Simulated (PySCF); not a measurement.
Run report: AlCl4 (charge −1), excited-state calculation

AlCl4, charge −1, SMILES [Cl][Al-]([Cl])([Cl])[Cl], computed with TDDFT (TPSSh)/def2-SVP, RKS (PySCF 2.14.0).

The geometry comes from this level: PBE0-D4/def2-TZVPD.

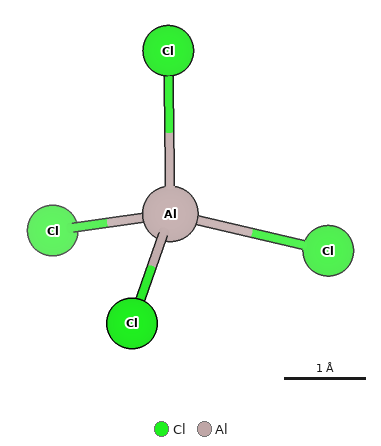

Figure 1. The input geometry (ball-and-stick view, seen at a tilt). Sticks mark near contacts. Bond lengths as drawn: Al–Cl 2.16 Å.

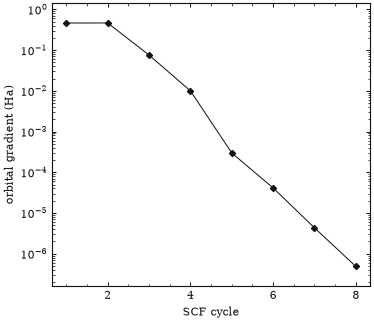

Figure 2. Convergence of the self-consistent field: orbital gradient against the SCF cycle. The residual falls almost steadily, with no more than small rises.

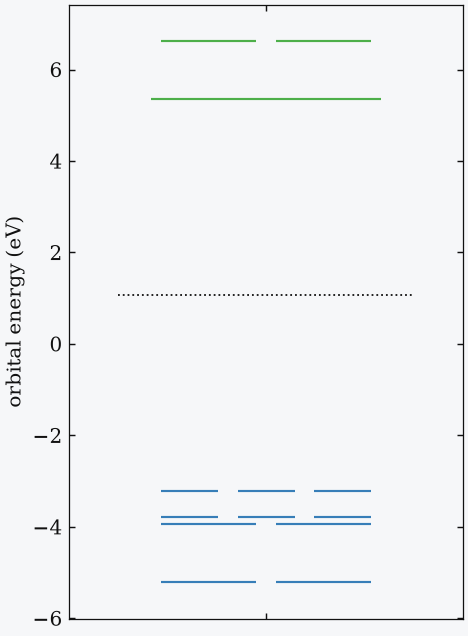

Figure 3. Orbital energies near the frontier; the dotted line parts filled from empty levels, and levels within 0.02 eV of each other stand side by side. Highest filled −3.22 eV, lowest empty 5.37 eV, 8.59 eV apart.

These pictures come from the run below.

## The input (run.py)
```python
from pyscf import gto, dft, tdscf

mol = gto.Mole()
mol.atom = [
    ('Cl', (-0.994100, -0.096200, 1.909900)),
    ('Al', (0.000000, 0.000000, 0.000000)),
    ('Cl', (1.675400, -1.355800, -0.006900)),
    ('Cl', (-1.381400, -0.557100, -1.557800)),
    ('Cl', (0.700000, 2.009000, -0.345200)),
]
mol.basis = 'def2-svp'
mol.charge = -1
mol.verbose = 4
mol.max_memory = 1860
mol.spin = 0
mol.build()

mf = dft.RKS(mol, xc='tpssh')
mf.conv_tol = 1e-10
mf.grids.level = 3
mf.kernel()
if not mf.converged:
    mf = mf.newton().run(mf.mo_coeff, mf.mo_occ)

e_final = mf.e_tot
print('Final energy', e_final)

td = tdscf.TDDFT(mf)
td.nstates = 3
td.kernel()
td.analyze()
roots = td.e * 27.211386
osc = td.oscillator_strength()
print('state   eV      nm      f')
for i, (w, f) in enumerate(zip(roots, osc), 1):
    print('%3d %9.4f %8.1f %9.5f' % (i, w, 1239.842 / w, f))
```

Run as:
```bash
OMP_NUM_THREADS=1 python run.py
```

## Log
```
PySCF version 2.14.0

[INPUT] num. atoms = 5
[INPUT] num. electrons = 82
[INPUT] charge = -1
[INPUT] spin (= nelec alpha-beta = 2S) = 0
[INPUT] symmetry False subgroup None
[INPUT] Mole.unit = angstrom
[INPUT] Symbol           X                Y                Z      unit          X                Y                Z       unit  Magmom
[INPUT]  1 Cl    -0.994100000000  -0.096200000000   1.909900000000 AA   -1.878576740430  -0.181791653183   3.609187925307 Bohr   0.0
[INPUT]  2 Al     0.000000000000   0.000000000000   0.000000000000 AA    0.000000000000   0.000000000000   0.000000000000 Bohr   0.0
[INPUT]  3 Cl     1.675400000000  -1.355800000000  -0.006900000000 AA    3.166047149096  -2.562090679685  -0.013039110259 Bohr   0.0
[INPUT]  4 Cl    -1.381400000000  -0.557100000000  -1.557800000000 AA   -2.610467668474  -1.052766423995  -2.943815356847 Bohr   0.0
[INPUT]  5 Cl     0.700000000000   2.009000000000  -0.345200000000 AA    1.322808287196   3.796459784251  -0.652333458200 Bohr   0.0

nuclear repulsion = 477.756388868976
number of shells = 40
number of NR pGTOs = 180
number of NR cGTOs = 90
basis = def2-svp
ecp = {}

******** <class 'pyscf.dft.rks.RKS'> ********
method = RKS
initial guess = minao
damping factor = 0
level_shift factor = 0
DIIS = <class 'pyscf.scf.diis.CDIIS'>
diis_start_cycle = 1
diis_space = 8
diis_damp = 0
SCF conv_tol = 1e-10
SCF conv_tol_grad = None
SCF max_cycles = 50
direct_scf = True
direct_scf_tol = 1e-13
XC library pyscf.dft.libxc version 7.0.0
    S. Lehtola, C. Steigemann, M. J.T. Oliveira, and M. A.L. Marques.,  SoftwareX 7, 1–5 (2018)
XC functionals = tpssh
radial grids:
    Treutler-Ahlrichs [JCP 102, 346 (1995); DOI:10.1063/1.469408] (M4) radial grids

becke partition: Becke, JCP 88, 2547 (1988); DOI:10.1063/1.454033
pruning grids: <function nwchem_prune>
grids dens level: 3
symmetrized grids: False
atomic radii adjust function: <function treutler_atomic_radii_adjust>
small_rho_cutoff = 0
Set gradient conv threshold to 1e-05
Initial guess from minao.
tot grids = 94704
init E= -2083.06013248368
  HOMO = -0.359257755721386  LUMO = -0.0290245349036493  gap/eV = 8.98610
cycle= 1 E= -2082.98512204509  delta_E= 0.075  |g|= 0.463  |ddm|= 2.34
  HOMO = -0.0803157227595124  LUMO = 0.205534448626394  gap/eV = 7.77838
cycle= 2 E= -2082.98486795055  delta_E= 0.000254  |g|= 0.465  |ddm|= 1.21
  HOMO = -0.112146792236201  LUMO = 0.206100339355651  gap/eV = 8.65995
cycle= 3 E= -2083.04023793506  delta_E= -0.0554  |g|= 0.0757  |ddm|= 0.653
  HOMO = -0.118440820724784  LUMO = 0.196480344598638  gap/eV = 8.56944
cycle= 4 E= -2083.04191979269  delta_E= -0.00168  |g|= 0.01  |ddm|= 0.0965
  HOMO = -0.118334919693648  LUMO = 0.197151252394043  gap/eV = 8.58482
cycle= 5 E= -2083.04194743706  delta_E= -2.76e-05  |g|= 0.000298  |ddm|= 0.0102
  HOMO = -0.1183005598806  LUMO = 0.197225110368392  gap/eV = 8.58589
cycle= 6 E= -2083.04194747198  delta_E= -3.49e-08  |g|= 4.12e-05  |ddm|= 0.000599
  HOMO = -0.118303092886763  LUMO = 0.197220265558665  gap/eV = 8.58583
cycle= 7 E= -2083.04194747252  delta_E= -5.38e-10  |g|= 4.31e-06  |ddm|= 6.74e-05
  HOMO = -0.118302662544945  LUMO = 0.197220643792536  gap/eV = 8.58583
cycle= 8 E= -2083.04194747252  delta_E= -4.55e-12  |g|= 4.86e-07  |ddm|= 5.32e-06
  HOMO = -0.118302641516503  LUMO = 0.197220619251681  gap/eV = 8.58583
Extra cycle  E= -2083.04194747252  delta_E= -4.55e-12  |g|= 5.21e-07  |ddm|= 1.39e-06
converged SCF energy = -2083.04194747252
Final energy -2083.041947472525

******** <class 'pyscf.tdscf.rks.TDDFT'> for <class 'pyscf.dft.rks.RKS'> ********
nstates = 3 singlet
deg_eia_thresh = 1.000e-03
wfnsym = None
conv_tol = 1e-05
eigh lindep = 1e-12
eigh level_shift = 0
eigh max_cycle = 100

Excitation energies (eV)
[8.05728613 8.05733324 8.05735956]

** Singlet excitation energies and oscillator strengths **
      39 -> 42       -0.14012
      40 -> 42       -0.11693
      41 -> 42        0.68137
      39 -> 42        0.13215
      40 -> 42       -0.68693
      39 -> 42       -0.67858
      40 -> 42       -0.10963
      41 -> 42       -0.15836

** Transition electric dipole moments (AU) **
state          X           Y           Z        Dip. S.      Osc.
  1         0.0000     -0.0000     -0.0001      0.0000      0.0000
  2        -0.0001      0.0000      0.0000      0.0000      0.0000
  3        -0.0000      0.0000      0.0001      0.0000      0.0000

** Transition velocity dipole moments (imaginary part, AU) **
state          X           Y           Z        Dip. S.      Osc.
  1         0.0000     -0.0000     -0.0000      0.0000      0.0000
  2        -0.0000     -0.0000      0.0000      0.0000      0.0000
  3        -0.0000      0.0000      0.0000      0.0000      0.0000

** Transition magnetic dipole moments (imaginary part, AU) **
state          X           Y           Z
  1         0.2969      0.7155     -0.4970
  2         0.2669     -0.5745     -0.6677
  3        -0.8293      0.0714     -0.3928
state   eV      nm      f
  1    8.0573    153.9   0.00000
  2    8.0573    153.9   0.00000
  3    8.0574    153.9   0.00000
```

## Summary

| quantity | value |
| --- | --- |
| outcome | converged |
| total energy | −2083.041947 hartree |
| basis functions | 90 |
| HOMO | −3.22 eV |
| LUMO | 5.37 eV |
| lowest excitation | 8.06 eV |
| hardware | 1 thread of Arm Neoverse V1, 24 GiB of memory available, shared host |
| wall time | 4.9 min |
| peak memory | 0.71 GiB |

## Remarks

Also noted for this run: dipole of an ion depends on the origin.
